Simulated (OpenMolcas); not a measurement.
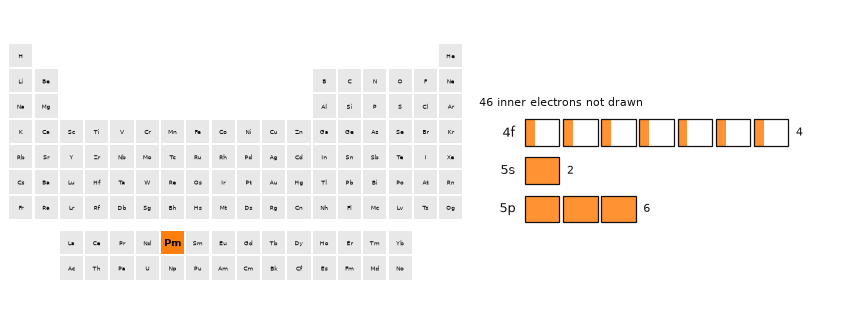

Figure 1. Left, the place of promethium in the periodic table; right, the outer shells of the leading configuration of the lowest level: a box for each of the 2l + 1 orbitals, shaded by the share of the shell that is filled, with the electron count at the right.

# Multiconfigurational calculation for Pm³⁺ (part 1 of 2)

Pm³⁺, among 8 point charges of −0.5 e at 2.69 Å, hexagonal bipyramid (D6h), axial distortion 0.93, whose field is part of the energies. Computed at this level: state-averaged CASSCF, active space 4 electrons in the shell 4f, basis ANO-RCC-VTZP, DKH2 scalar Hamiltonian, spin-orbit coupling by RASSI with atomic mean-field integrals (OpenMolcas).

### Log (extracts)
```
--- SEWARD ---
Basis set label: PM.ANO-RCC...8S7P5D3F2G1H.

      Electronic valence basis set:
      ------------------
      Associated Effective Charge  61.000000 au
      Associated Actual Charge     61.000000 au
      Nuclear Model: Point charge

      Shell  nPrim  nBasis  Cartesian Spherical Contaminant
         s      25       8        X
         p      22       7        X
         d      15       5                 X
         f      11       3                 X
         g       4       2                 X
         h       2       1                 X
                  Relativistic Douglas-Kroll-Hess integrals:
                    - DKH order of Hamiltonian: 2
                    - DKH order of Properties : 0
                  Atomic mean-field integrals
--- RASSCF ---
Wave function specifications:
      -----------------------------

      Number of closed shell electrons          54
      Number of electrons in active shells       4
      Max number of holes in RAS1 space          0
      Max nr of electrons in RAS3 space          0
      Number of inactive orbitals               27
      Number of active orbitals                  7
      Number of secondary orbitals              70
      Spin quantum number                      2.0
      State symmetry                             1
Orbital specifications:
      -----------------------

      Symmetry species                           1   2
                                                ag  au
      Frozen orbitals                            0   0
      Inactive orbitals                         15  12
      Active orbitals                            0   7
      RAS1 orbitals                              0   0
      RAS2 orbitals                              0   7
      RAS3 orbitals                              0   0
      Secondary orbitals                        36  34
      Deleted orbitals                           0   0
      Number of basis functions                 51  53
      Number of CSFs                            35
      Number of root(s) required                35
      Iter CI   SX   CI       RASSCF       Energy    max ROT     max BLB   max BLB  Level Ln srch  Step   QN
          iter iter root      energy       change     param      element    value   shift minimum  type update
 Nr of preliminary CI iterations:   1
      Total energies have been shifted. Add               -10000.00 au
        1   1   11    0   -13.08898015    0.00E+00  -1.06E-01*  11  24 2 -2.85E-01*  0.00   0.00    SX    NO
        2   1   12    0   -13.19106564   -1.02E-01*  7.31E-02   11  20 1 -1.48E-01*  0.44   0.00    SX    NO
        3   1   12    0   -13.22432134   -3.33E-02* -3.92E-02   12  21 1  7.88E-02*  0.19   0.00    SX    NO
        4   1   12    0   -13.23127903   -6.96E-03* -2.74E-02   11  20 1 -4.84E-02*  0.33   0.00    SX    NO
        5   1   11    0   -13.23460091   -3.32E-03* -9.90E-03   13  22 1  3.02E-02*  0.24   0.63    QN   YES
        6   1    9    0   -13.23650047   -1.90E-03*  1.79E-04   12  21 1  1.25E-03*  0.28   1.03    QN   YES
        7   1    7    0   -13.23650253   -2.05E-06*  1.29E-04   11  21 2  5.45E-05   0.28   0.99    QN   YES
        8   1    7    0   -13.23650254   -1.76E-08*  4.82E-05   15  21 2 -2.31E-05   0.28   0.68    QN   YES
        9   1    6    0   -13.23650255   -7.23E-09   5.39E-06   12  16 2  5.24E-06   0.28   0.98    QN   YES
      Convergence after  9 iterations
       10   1    6    0   -13.23650255   -1.80E-10   5.39E-06   12  16 2  2.31E-06   0.28   0.98    QN   YES
      Natural orbitals and occupation numbers for root  1
      sym 2:   0.999999   0.551883   0.448118   0.002642   0.997358   0.550898   0.449102
      Natural orbitals and occupation numbers for root  2
      sym 2:   0.997359   0.550896   0.551879   0.002641   0.999999   0.448121   0.449105
      Natural orbitals and occupation numbers for root  3
      sym 2:   0.550079   0.723197   0.638871   0.767382   0.361987   0.509421   0.449064
::    RASSCF root number  1 Total energy: -10013.30572003
::    RASSCF root number  2 Total energy: -10013.30572003
::    RASSCF root number  3 Total energy: -10013.30567683
::    RASSCF root number  4 Total energy: -10013.30567683
::    RASSCF root number  5 Total energy: -10013.30558070
::    RASSCF root number  6 Total energy: -10013.30550706
::    RASSCF root number  7 Total energy: -10013.30550418
::    RASSCF root number  8 Total energy: -10013.30547734
::    RASSCF root number  9 Total energy: -10013.30538246
::    RASSCF root number 10 Total energy: -10013.30538246
::    RASSCF root number 11 Total energy: -10013.30529314
::    RASSCF root number 12 Total energy: -10013.30529314
::    RASSCF root number 13 Total energy: -10013.30526038
::    RASSCF root number 14 Total energy: -10013.23671411
::    RASSCF root number 15 Total energy: -10013.23671411
::    RASSCF root number 16 Total energy: -10013.23659727
::    RASSCF root number 17 Total energy: -10013.23659727
::    RASSCF root number 18 Total energy: -10013.23650780
::    RASSCF root number 19 Total energy: -10013.23646696
::    RASSCF root number 20 Total energy: -10013.23625415
::    RASSCF root number 21 Total energy: -10013.23619843
::    RASSCF root number 22 Total energy: -10013.19733569
::    RASSCF root number 23 Total energy: -10013.19727560
::    RASSCF root number 24 Total energy: -10013.19727560
::    RASSCF root number 25 Total energy: -10013.19720038
::    RASSCF root number 26 Total energy: -10013.19720038
::    RASSCF root number 27 Total energy: -10013.19690318
::    RASSCF root number 28 Total energy: -10013.19690318
::    RASSCF root number 29 Total energy: -10013.19681558
::    RASSCF root number 30 Total energy: -10013.19675457
--- RASSCF ---
Wave function specifications:
      -----------------------------

      Number of closed shell electrons          54
      Number of electrons in active shells       4
      Max number of holes in RAS1 space          0
      Max nr of electrons in RAS3 space          0
      Number of inactive orbitals               27
      Number of active orbitals                  7
      Number of secondary orbitals              70
      Spin quantum number                      1.0
      State symmetry                             1
Orbital specifications:
      -----------------------

      Symmetry species                           1   2
                                                ag  au
      Frozen orbitals                            0   0
      Inactive orbitals                         15  12
      Active orbitals                            0   7
      RAS1 orbitals                              0   0
      RAS2 orbitals                              0   7
      RAS3 orbitals                              0   0
      Secondary orbitals                        36  34
      Deleted orbitals                           0   0
      Number of basis functions                 51  53
      Number of CSFs                           210
      Number of root(s) required               162
      Iter CI   SX   CI       RASSCF       Energy    max ROT     max BLB   max BLB  Level Ln srch  Step   QN
          iter iter root      energy       change     param      element    value   shift minimum  type update
 Nr of preliminary CI iterations:   1
        1   1    0    0-10013.14260868    0.00E+00   0.00E+00   14  30 2 -6.39E-03*  0.00   0.00    SX    NO
      Natural orbitals and occupation numbers for root  1
      sym 2:   0.549303   0.604710   0.571776   0.552395   0.545331   0.604710   0.571776
      Natural orbitals and occupation numbers for root  2
      sym 2:   0.549872   0.601629   0.573705   0.597648   0.591877   0.538949   0.546322
      Natural orbitals and occupation numbers for root  3
      sym 2:   0.591825   0.549760   0.573090   0.539204   0.546436   0.601678   0.598007
::    RASSCF root number  1 Total energy: -10013.22325172
::    RASSCF root number  2 Total energy: -10013.22324293
::    RASSCF root number  3 Total energy: -10013.22324293
::    RASSCF root number  4 Total energy: -10013.22321862
::    RASSCF root number  5 Total energy: -10013.22321862
::    RASSCF root number  6 Total energy: -10013.22318598
::    RASSCF root number  7 Total energy: -10013.22318330
::    RASSCF root number  8 Total energy: -10013.22316409
::    RASSCF root number  9 Total energy: -10013.22316409
::    RASSCF root number 10 Total energy: -10013.22314984
::    RASSCF root number 11 Total energy: -10013.22314984
::    RASSCF root number 12 Total energy: -10013.22312501
::    RASSCF root number 13 Total energy: -10013.22312501
::    RASSCF root number 14 Total energy: -10013.22312301
::    RASSCF root number 15 Total energy: -10013.22312287
::    RASSCF root number 16 Total energy: -10013.20054978
::    RASSCF root number 17 Total energy: -10013.20054978
::    RASSCF root number 18 Total energy: -10013.20043516
::    RASSCF root number 19 Total energy: -10013.20041099
::    RASSCF root number 20 Total energy: -10013.20028866
::    RASSCF root number 21 Total energy: -10013.20028866
::    RASSCF root number 22 Total energy: -10013.20016648
::    RASSCF root number 23 Total energy: -10013.20016648
::    RASSCF root number 24 Total energy: -10013.19994442
::    RASSCF root number 25 Total energy: -10013.19994442
::    RASSCF root number 26 Total energy: -10013.19985824
::    RASSCF root number 27 Total energy: -10013.19176142
::    RASSCF root number 28 Total energy: -10013.19171425
::    RASSCF root number 29 Total energy: -10013.19168610
::    RASSCF root number 30 Total energy: -10013.19168610
--- RASSCF ---
Wave function specifications:
      -----------------------------

      Number of closed shell electrons          54
      Number of electrons in active shells       4
      Max number of holes in RAS1 space          0
      Max nr of electrons in RAS3 space          0
      Number of inactive orbitals               27
      Number of active orbitals                  7
      Number of secondary orbitals              70
      Spin quantum number                      0.0
      State symmetry                             1
Orbital specifications:
      -----------------------

      Symmetry species                           1   2
                                                ag  au
      Frozen orbitals                            0   0
      Inactive orbitals                         15  12
      Active orbitals                            0   7
      RAS1 orbitals                              0   0
      RAS2 orbitals                              0   7
      RAS3 orbitals                              0   0
      Secondary orbitals                        36  34
      Deleted orbitals                           0   0
      Number of basis functions                 51  53
      Number of CSFs                           196
      Number of root(s) required               162
      Iter CI   SX   CI       RASSCF       Energy    max ROT     max BLB   max BLB  Level Ln srch  Step   QN
          iter iter root      energy       change     param      element    value   shift minimum  type update
 Nr of preliminary CI iterations:   1
        1   1    0    0-10013.07300872    0.00E+00   0.00E+00   14  30 2 -1.09E-02*  0.00   0.00    SX    NO
      Natural orbitals and occupation numbers for root  1
      sym 2:   0.419615   0.679278   0.513341   0.944928   0.343884   0.679277   0.419677
      Natural orbitals and occupation numbers for root  2
      sym 2:   0.241258   0.612368   0.606830   0.652921   0.719801   0.865774   0.301049
      Natural orbitals and occupation numbers for root  3
      sym 2:   0.766506   0.678246   0.511626   0.859662   0.220009   0.593155   0.370797
::    RASSCF root number  1 Total energy: -10013.17303681
::    RASSCF root number  2 Total energy: -10013.17303653
::    RASSCF root number  3 Total energy: -10013.17303653
::    RASSCF root number  4 Total energy: -10013.17303556
::    RASSCF root number  5 Total energy: -10013.17303556
::    RASSCF root number  6 Total energy: -10013.17303473
::    RASSCF root number  7 Total energy: -10013.17294323
::    RASSCF root number  8 Total energy: -10013.17292138
::    RASSCF root number  9 Total energy: -10013.17292138
::    RASSCF root number 10 Total energy: -10013.17285783
::    RASSCF root number 11 Total energy: -10013.17285783
::    RASSCF root number 12 Total energy: -10013.17275950
::    RASSCF root number 13 Total energy: -10013.17275396
::    RASSCF root number 14 Total energy: -10013.17263046
::    RASSCF root number 15 Total energy: -10013.17263046
::    RASSCF root number 16 Total energy: -10013.17251443
::    RASSCF root number 17 Total energy: -10013.17251443
::    RASSCF root number 18 Total energy: -10013.15794650
::    RASSCF root number 19 Total energy: -10013.15794650
::    RASSCF root number 20 Total energy: -10013.15784638
::    RASSCF root number 21 Total energy: -10013.15776955
::    RASSCF root number 22 Total energy: -10013.15776955
::    RASSCF root number 23 Total energy: -10013.14678163
::    RASSCF root number 24 Total energy: -10013.14674373
::    RASSCF root number 25 Total energy: -10013.14643410
::    RASSCF root number 26 Total energy: -10013.14643410
::    RASSCF root number 27 Total energy: -10013.14631355
::    RASSCF root number 28 Total energy: -10013.14631355
::    RASSCF root number 29 Total energy: -10013.14595815
::    RASSCF root number 30 Total energy: -10013.14595815
```

(Continued in part 2.) Outcome of the run: converged.

The OpenMolcas run behind this took 58 s of wall time on one thread of Arm Neoverse V2. Command: `OMP_NUM_THREADS=1 MOLCAS_MEM=2252 MOLCAS_PROJECT=a pymolcas a.inp > a.log`. The host was shared with other jobs, which can slow a run.
